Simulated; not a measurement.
# CH (doublet): one geometry, many settings at distance C1–H2 = 1.363 Å

Aim: run CH (doublet) at one geometry under a spread of methods and options, and see what each costs and gives.

Computed with an electronic-structure code, Gaussian basis. Level: the settings change from run to run.

16 further runs of the same task are left out: 1 for a known fault of the program, 10 that didn't finish, 5 set aside as unsound or not needed.

## 1. The geometry

The geometry derives from a PBE0/def2-TZVP stationary point (not a proven minimum). One bond is set to the value named and the two fragments are kept rigid.

2 atoms, charge 0, spin multiplicity 2.

Atoms are counted from 1 here; the program's logs count them from 0.

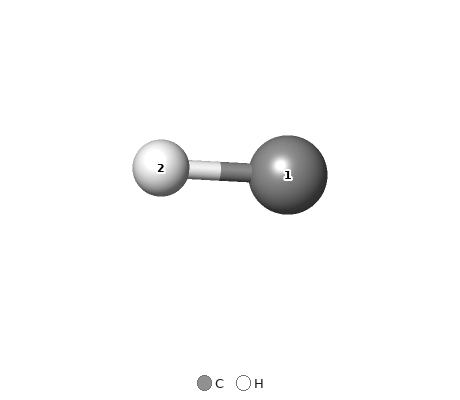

The structure; carbon grey, hydrogen white; atoms are numbered from 1 in the order of the file.

## 2. FCI states/6-31G*

in.yaml

```yaml
crystal:
  periodic: [false, false, false]
  atoms:
    - {symbol: C, position_ang: [0.000000, 0.000000, 0.000000]}
    - {symbol: H, position_ang: [0.000000, 0.000000, 1.363000]}
basis:
  gaussian: {orbitals: "6-31G*"}
magnetization: {spin_polarized: false, initial_magnetization: 1}
hamiltonian: {pseudopotentials: {relativity: scalar}}
correlation: {active_space: {window: {electrons: 5, orbitals: 16}, states: [{multiplicity: 2, weights: [1, 1]}], fixed_orbitals: true}}
```

Command:

```bash
$ dft run in.yaml --threads 1 --pin off --events-out ev --progress --plain --max-ram 2393MiB
```

Output:

```text
Functional definition: HF
  name "HF"
  cite "Fock, Z. Phys. 61, 126 (1930) doi:10.1007/BF01340294"
  parent pbe
  exchange = exact_x
  correlation = 0
275 factors; integrals over basis functions are off by at most 1.2e-7 eV
mean field evaluation 1: about -1040.4926 eV, gradient 7.9e0 eV
mean field evaluation 2: about -1040.4926 eV, gradient 7.8e0 eV
mean field evaluation 4: about -1040.8701 eV, gradient 7.5e-1 eV
mean field evaluation 8: about -1040.8732 eV, gradient 1.8e-4 eV
mean field evaluation 16: about -1040.8732 eV, gradient 2.4e-6 eV
mean field -1040.87318654 eV, -38.2513840760 hartree, gradient 1.9e-6 eV, S^2 0.750000; 2 other end points of the search recorded, 0 dependent functions left out
reference -1040.87318654 eV, -38.2513840760 hartree; 4, 3 occupied and 13, 14 virtual orbitals, 275 factors
state -1043.88856457 eV, -38.3621971749 hartree
state -1043.88826149 eV, -38.3621860370 hartree
Total energy: -1043.88841303 eV, -38.3621916059 hartree
Relativity: scalar
```

Wall time 0.84 s (1 thread of Arm Neoverse V1, shared host).

## 3. CCSD on UHF/6-31++G**

in.yaml

```yaml
crystal:
  periodic: [false, false, false]
  atoms:
    - {symbol: C, position_ang: [0.000000, 0.000000, 0.000000]}
    - {symbol: H, position_ang: [0.000000, 0.000000, 1.363000]}
basis:
  gaussian: {orbitals: "6-31++G**"}
magnetization: {spin_polarized: true, initial_magnetization: 1}
correlation: {method: ccsd, electrons: outside_noble_gas, diis_vectors: 1}
```

Launched as before.

Output, cut to the lines that bear on the results:

```text
Functional definition: HF
  name "HF"
  cite "Fock, Z. Phys. 61, 126 (1930) doi:10.1007/BF01340294"
  parent pbe
[...]
226 factors; integrals over basis functions are off by at most 1.0e-3 eV
[...]
mean field -1040.78711434 eV, -38.2482209812 hartree, gradient 5.0e-6 eV, S^2 0.989891; 15 other end points of the search recorded, 0 dependent functions left out
determinant -1040.78711434 eV, -38.2482209812 hartree, with singles and doubles -1043.69875312 eV, -38.3552217327 hartree
determinant -1039.21917515 eV, -38.1906002788 hartree, with singles and doubles -1041.86796112 eV, -38.2879413676 hartree
determinant -1039.03328959 eV, -38.1837691103 hartree, with singles and doubles -1041.99104547 eV, -38.2924646343 hartree
determinant -1037.40232135 eV, -38.1238321331 hartree, with singles and doubles -1040.30496427 eV, -38.2305022928 hartree
determinant -1040.75025614 eV, -38.2468664672 hartree, with singles and doubles -1043.75681479 eV, -38.3573554597 hartree
1 core orbitals not correlated: weight in the atoms' cores, before any rotation towards them, 1.000 or more for the frozen orbitals, at most 0.000 for the correlated occupied ones
reference -1040.78711434 eV, -38.2482209812 hartree; 3, 2 occupied and 21, 22 virtual orbitals, 226 factors
second order -2.13880311 eV of doubles, -0.00000000 eV of singles
cycle   1  -2.90255400 eV  change   -1.1e-1 eV  update   1.9e-2
[...]
cycle  38  -2.95244618 eV  change    3.7e-6 eV  update   3.2e-6
Total energy: -1043.73956053 eV, -38.3567213773 hartree
```

It took 0.84 s on 1 thread of Arm Neoverse V1, shared host.

From the report: ⟨S²⟩ of the determinant 0.990 (pure doublet: 0.75); correlation -2.9524 eV; T1 0.095; largest double amplitude 0.10.

## 4. HF/aug-cc-pVDZ

in.yaml

```yaml
crystal:
  periodic: [false, false, false]
  atoms:
    - {symbol: C, position_ang: [0.000000, 0.000000, 0.000000]}
    - {symbol: H, position_ang: [0.000000, 0.000000, 1.363000]}
basis:
  gaussian: {orbitals: aug-cc-pVDZ}
magnetization: {spin_polarized: true, initial_magnetization: 1}
hamiltonian: {xc: hf}
accuracy: high
output: {orbitals: {seedname: orbitals}}
```

The command is unchanged.

Output:

```text
Functional definition: HF
  name "HF"
  cite "Fock, Z. Phys. 61, 126 (1930) doi:10.1007/BF01340294"
  parent pbe
  exchange = exact_x
  correlation = 0
532 factors; integrals over basis functions are off by at most 3.0e-9 eV
mean field evaluation 1: about -1040.3674 eV, gradient 6.6e0 eV
mean field evaluation 2: about -1040.3674 eV, gradient 6.6e0 eV
mean field evaluation 4: about -1040.8964 eV, gradient 7.9e-1 eV
mean field evaluation 8: about -1040.9087 eV, gradient 4.6e-3 eV
mean field evaluation 16: about -1040.9519 eV, gradient 8.5e-2 eV
mean field evaluation 32: about -1039.9667 eV, gradient 4.6e0 eV
mean field evaluation 64: about -1040.8792 eV, gradient 7.6e-1 eV
mean field evaluation 96: about -1040.9078 eV, gradient 1.2e-1 eV
mean field -1040.95233165 eV, -38.2542926054 hartree, gradient 6.5e-8 eV, S^2 1.012085; 3 other end points of the search recorded, 0 dependent functions left out
reference -1040.95233165 eV, -38.2542926054 hartree; 4, 3 occupied and 28, 29 virtual orbitals, 532 factors
Total energy: -1040.95233165 eV, -38.2542926054 hartree
```

Run time: 0.3 s. Hardware: 1 thread of Arm Neoverse V1, shared host.

From the report: ⟨S²⟩ of the determinant 1.012 (pure doublet: 0.75).

## 5. MP2 on ROHF/cc-pVTZ

in.yaml

```yaml
crystal:
  periodic: [false, false, false]
  atoms:
    - {symbol: C, position_ang: [0.000000, 0.000000, 0.000000]}
    - {symbol: H, position_ang: [0.000000, 0.000000, 1.363000]}
basis:
  gaussian: {orbitals: cc-pVTZ}
magnetization: {spin_polarized: false, initial_magnetization: 1}
correlation: {method: mp2, electrons: valence}
accuracy: high
```

Same command.

Output, cut to the lines that bear on the results:

```text
Functional definition: HF
  name "HF"
  cite "Fock, Z. Phys. 61, 126 (1930) doi:10.1007/BF01340294"
  parent pbe
[...]
587 factors; integrals over basis functions are off by at most 3.5e-9 eV
[...]
mean field -1040.90121470 eV, -38.2524140922 hartree, gradient 9.8e-9 eV, S^2 0.750000; 2 other end points of the search recorded, 0 dependent functions left out
[...]
1 core orbitals not correlated: weight in the atoms' cores, before any rotation towards them, 1.000 or more for the frozen orbitals, at most 0.000 for the correlated occupied ones
reference -1040.90121470 eV, -38.2524140922 hartree; 3, 2 occupied and 40, 41 virtual orbitals, 587 factors
second order -2.88016387 eV of doubles, -0.07940198 eV of singles
Total energy: -1043.86078055 eV, -38.3611761311 hartree
```

It took 0.36 s on 1 thread of Arm Neoverse V1, shared host.

## 6. CCSD on UHF/6-31G*

in.yaml

```yaml
crystal:
  periodic: [false, false, false]
  atoms:
    - {symbol: C, position_ang: [0.000000, 0.000000, 0.000000]}
    - {symbol: H, position_ang: [0.000000, 0.000000, 1.363000]}
basis:
  gaussian: {orbitals: "6-31G*"}
magnetization: {spin_polarized: true, initial_magnetization: 1}
correlation: {method: ccsd, electrons: all}
accuracy: high
output: {forces: true}
```

Launched as before.

Output, cut to the lines that bear on the results:

```text
Functional definition: HF
  name "HF"
  cite "Fock, Z. Phys. 61, 126 (1930) doi:10.1007/BF01340294"
  parent pbe
[...]
288 factors; integrals over basis functions are off by at most 3.0e-9 eV
[...]
mean field -1040.63100759 eV, -38.2424841639 hartree, gradient 9.4e-8 eV, S^2 0.998664; 9 other end points of the search recorded, 0 dependent functions left out
determinant -1040.63100759 eV, -38.2424841639 hartree, with singles and doubles -1043.47550375 eV, -38.3470174699 hartree
determinant -1039.03962525 eV, -38.1840019416 hartree, with singles and doubles -1041.69857933 eV, -38.2817167017 hartree
determinant -1038.83194577 eV, -38.1763698616 hartree, with singles and doubles -1041.81079896 eV, -38.2858406970 hartree
determinant -1040.58949586 eV, -38.2409586360 hartree, with singles and doubles -1043.51916805 eV, -38.3486221030 hartree
reference -1040.63100759 eV, -38.2424841639 hartree; 4, 3 occupied and 13, 14 virtual orbitals, 288 factors
second order -2.06149261 eV of doubles, -0.00000000 eV of singles
cycle   1  -2.84810538 eV  change   -3.6e-3 eV  update   6.7e-3
[...]
cycle  29  -2.88345283 eV  change  -1.8e-10 eV  update  6.6e-10
[...]
Total energy: -1043.51446042 eV, -38.3484491011 hartree
Atom 0 at     0.000000     0.000000     0.000000 Å, force    -0.000000     0.000000     3.161268 eV/Å
Atom 1 at     0.000000     0.000000     1.363000 Å, force     0.000000    -0.000000    -3.161268 eV/Å
Dipole moment:     0.000844    -0.000000     0.181543 e Å
```

It took 0.75 s on 1 thread of Arm Neoverse V1, shared host.

From the report: ⟨S²⟩ of the determinant 0.999 (pure doublet: 0.75); correlation -2.8835 eV; T1 0.081; largest double amplitude 0.11.

## 7. CISDTQ/6-31G

in.yaml

```yaml
crystal:
  periodic: [false, false, false]
  atoms:
    - {symbol: C, position_ang: [0.000000, 0.000000, 0.000000]}
    - {symbol: H, position_ang: [0.000000, 0.000000, 1.363000]}
basis:
  gaussian: {orbitals: 6-31G}
magnetization: {spin_polarized: false, initial_magnetization: 1}
correlation: {active_space: {ras: {orbitals: [2, 1, 7], electrons: 5, max_holes: 4, max_particles: 4}, fixed_orbitals: true}}
accuracy: high
scf: {lower_state_search: full}
output: {forces: true}
```

Same command.

Output, cut to the lines that bear on the results:

```text
Functional definition: HF
  name "HF"
  cite "Fock, Z. Phys. 61, 126 (1930) doi:10.1007/BF01340294"
  parent pbe
[...]
243 factors; integrals over basis functions are off by at most 3.3e-9 eV
[...]
mean field -1040.26834769 eV, -38.2291566584 hartree, gradient 2.6e-8 eV, S^2 0.750000; 5 other end points of the search recorded, 0 dependent functions left out
reference -1040.26834769 eV, -38.2291566584 hartree; 4, 3 occupied and 7, 8 virtual orbitals, 243 factors
state -1042.30907794 eV, -38.3041521117 hartree
[...]
Total energy: -1042.30907794 eV, -38.3041521117 hartree
Atom 0 at     0.000000     0.000000     0.000000 Å, force    -0.000000    -0.000000     2.612436 eV/Å
Atom 1 at     0.000000     0.000000     1.363000 Å, force    -0.000000     0.000000    -2.612436 eV/Å
Dipole moment:    -0.000000     0.000000     0.177203 e Å
```

Wall time 0.51 s (1 thread of Arm Neoverse V1, shared host).

From the report: 1,175 determinants.

## 8. BCCD on UHF/pcseg-2

in.yaml

```yaml
crystal:
  periodic: [false, false, false]
  atoms:
    - {symbol: C, position_ang: [0.000000, 0.000000, 0.000000]}
    - {symbol: H, position_ang: [0.000000, 0.000000, 1.363000]}
basis:
  gaussian: {orbitals: pcseg-2, fitting: {mean_field: def2-universal-jkfit}}
magnetization: {spin_polarized: true, initial_magnetization: 1}
correlation: {method: bccd, electrons: outside_noble_gas}
```

Launched as before.

Output, cut to the lines that bear on the results:

```text
Functional definition: HF
  name "HF"
  cite "Fock, Z. Phys. 61, 126 (1930) doi:10.1007/BF01340294"
  parent pbe
[...]
93 factors; integrals over basis functions are off by at most 1.4e0 eV
[...]
mean field -1041.02049215 eV, -38.2567974573 hartree, gradient 2.6e-6 eV, S^2 1.026021; 13 other end points of the search recorded, 0 dependent functions left out
determinant -1041.02049215 eV, -38.2567974573 hartree, with singles and doubles -1044.44418887 eV, -38.3826159913 hartree
determinant -1039.48119651 eV, -38.2002293863 hartree, with singles and doubles -1042.56006627 eV, -38.3133757629 hartree
determinant -1039.32874277 eV, -38.1946268147 hartree, with singles and doubles -1042.64775765 eV, -38.3165983617 hartree
determinant -1037.66867956 eV, -38.1336206168 hartree, with singles and doubles -1041.15173517 eV, -38.2616205497 hartree
1 core orbitals not correlated: weight in the atoms' cores, before any rotation towards them, 1.000 or more for the frozen orbitals, at most 0.000 for the correlated occupied ones
reference -1041.02049215 eV, -38.2567974573 hartree; 3, 2 occupied and 40, 41 virtual orbitals, 93 factors
second order -2.56005364 eV of doubles, -0.00000000 eV of singles
cycle   1  -3.41234393 eV  change   -2.8e-1 eV  update   2.4e-2
[...]
cycle  15  -3.41737363 eV  change    2.8e-6 eV  update   4.7e-6
Total energy: -1044.43786578 eV, -38.3823836219 hartree
```

Run time: 1.1 s. Hardware: 1 thread of Arm Neoverse V1, shared host.

From the report: ⟨S²⟩ of the determinant 1.026 (pure doublet: 0.75); correlation -3.4174 eV; largest double amplitude 0.07.

## 9. NEVPT2(1,9)/def2-TZVP

in.yaml

```yaml
crystal:
  periodic: [false, false, false]
  atoms:
    - {symbol: C, position_ang: [0.000000, 0.000000, 0.000000]}
    - {symbol: H, position_ang: [0.000000, 0.000000, 1.363000]}
basis:
  gaussian: {orbitals: def2-TZVP}
magnetization: {spin_polarized: false, initial_magnetization: 1}
correlation: {method: sc_nevpt2, electrons: valence, active_space: {window: {electrons: 1, orbitals: 9}}}
```

Same command.

Output:

```text
Functional definition: HF
  name "HF"
  cite "Fock, Z. Phys. 61, 126 (1930) doi:10.1007/BF01340294"
  parent pbe
  exchange = exact_x
  correlation = 0
245 factors; integrals over basis functions are off by at most 7.1e-4 eV
mean field evaluation 1: about -1040.3956 eV, gradient 8.1e0 eV
mean field evaluation 2: about -1040.3954 eV, gradient 8.1e0 eV
mean field evaluation 4: about -1040.9131 eV, gradient 1.0e0 eV
mean field evaluation 8: about -1040.9212 eV, gradient 3.1e-4 eV
mean field evaluation 16: about -1040.9212 eV, gradient 1.4e-6 eV
mean field -1040.92121466 eV, -38.2531490771 hartree, gradient 1.0e-6 eV, S^2 0.750000; 2 other end points of the search recorded, 0 dependent functions left out
reference -1040.92121466 eV, -38.2531490771 hartree; 4, 3 occupied and 33, 34 virtual orbitals, 245 factors
state -1040.92121466 eV, -38.2531490771 hartree
state -1040.92121466 eV, -38.2531490771 hartree; corrected -1043.67290379 eV, -38.3542717874 hartree
WARN: 8 active orbitals are nearly empty or full. The corrections depend on them more than the energy does, and are more stable in an active space without them
Total energy: -1043.67290379 eV, -38.3542717874 hartree
```

Run time: 0.42 s. Hardware: 1 thread of Arm Neoverse V1, shared host.

From the report: 2 determinants; active occupations 1.00, 0.00, 0.00, 0.00, 0.00, 0.00, 0.00, 0.00, 0.00. The report marks this result as in doubt.

## 10. BCCD on ROHF/cc-pVTZ-DK

in.yaml

```yaml
crystal:
  periodic: [false, false, false]
  atoms:
    - {symbol: C, position_ang: [0.000000, 0.000000, 0.000000]}
    - {symbol: H, position_ang: [0.000000, 0.000000, 1.363000]}
basis:
  gaussian: {orbitals: cc-pVTZ-DK}
magnetization: {spin_polarized: false, initial_magnetization: 1}
correlation: {method: bccd, electrons: outside_noble_gas}
scf: {lower_state_search: full}
output: {forces: true}
```

Same command.

Output, cut to the lines that bear on the results:

```text
Functional definition: HF
  name "HF"
  cite "Fock, Z. Phys. 61, 126 (1930) doi:10.1007/BF01340294"
  parent pbe
[...]
248 factors; integrals over basis functions are off by at most 1.1e-3 eV
[...]
mean field -1041.30669286 eV, -38.2673151395 hartree, gradient 3.0e-6 eV, S^2 0.750000; 5 other end points of the search recorded, 0 dependent functions left out
[...]
1 core orbitals not correlated: weight in the atoms' cores, before any rotation towards them, 1.000 or more for the frozen orbitals, at most 0.000 for the correlated occupied ones
reference -1041.30669286 eV, -38.2673151395 hartree; 3, 2 occupied and 40, 41 virtual orbitals, 248 factors
second order -2.88077437 eV of doubles, -0.07936394 eV of singles
cycle   1  -3.43591202 eV  change   -4.7e-1 eV  update   5.6e-2
[...]
cycle  12  -3.67885501 eV  change   -2.6e-7 eV  update   1.6e-6
[...]
Total energy: -1044.98554787 eV, -38.4025105675 hartree
Relativity: scalar
Atom 0 at     0.000000     0.000000     0.000000 Å, force    -0.000000     0.000000     3.446514 eV/Å
Atom 1 at     0.000000     0.000000     1.363000 Å, force    -0.000000    -0.000000    -3.446514 eV/Å
Dipole moment:    -0.000000     0.000000     0.197802 e Å
```

Wall time 1.7 s (1 thread of Arm Neoverse V1, shared host).

From the report: correlation -3.6789 eV; largest double amplitude 0.08.

## 11. All runs side by side

Where basis and cores are those of an earlier FCI/cc-pVTZ run (-1044.7099 eV), and the state is the same kind, the miss against it is given. † marks a result that the program doubts.

| level | correlated | functions | energy (eV) | from FCI (meV) | time |
| --- | --- | --- | --- | --- | --- |
| FCI states/6-31G* (several states, relativity set) | outside noble gas | 17 | -1043.8884 |  | 0.84 s |
| CCSD on UHF/6-31++G** | outside noble gas | 25 | -1043.7396 |  | 0.84 s |
| HF/aug-cc-pVDZ |  | 32 | -1040.9523 |  | 0.3 s |
| MP2 on ROHF/cc-pVTZ | valence | 44 | -1043.8608 | 849.1 | 0.36 s |
| CCSD on UHF/6-31G* | all | 17 | -1043.5145 |  | 0.75 s |
| CISDTQ/6-31G | valence | 11 | -1042.3091 |  | 0.51 s |
| BCCD on UHF/pcseg-2 | outside noble gas | 44 | -1044.4379 |  | 1.1 s |
| NEVPT2(1,9)/def2-TZVP † | valence | 37 | -1043.6729 |  | 0.42 s |
| BCCD on ROHF/cc-pVTZ-DK | outside noble gas | 44 | -1044.9855 |  | 1.7 s |

## 12. Outcome

| quantity | value |
| --- | --- |
| runs | 9 |
| quickest | HF/aug-cc-pVDZ, 0.3 s |
| slowest | BCCD on ROHF/cc-pVTZ-DK, 1.7 s |

In words: Total energies in different bases, with other cores or another treatment of relativity can't be set against each other. BCCD on ROHF/cc-pVTZ-DK took 6 times as long as HF/aug-cc-pVDZ; the jobs differ in more than the method.
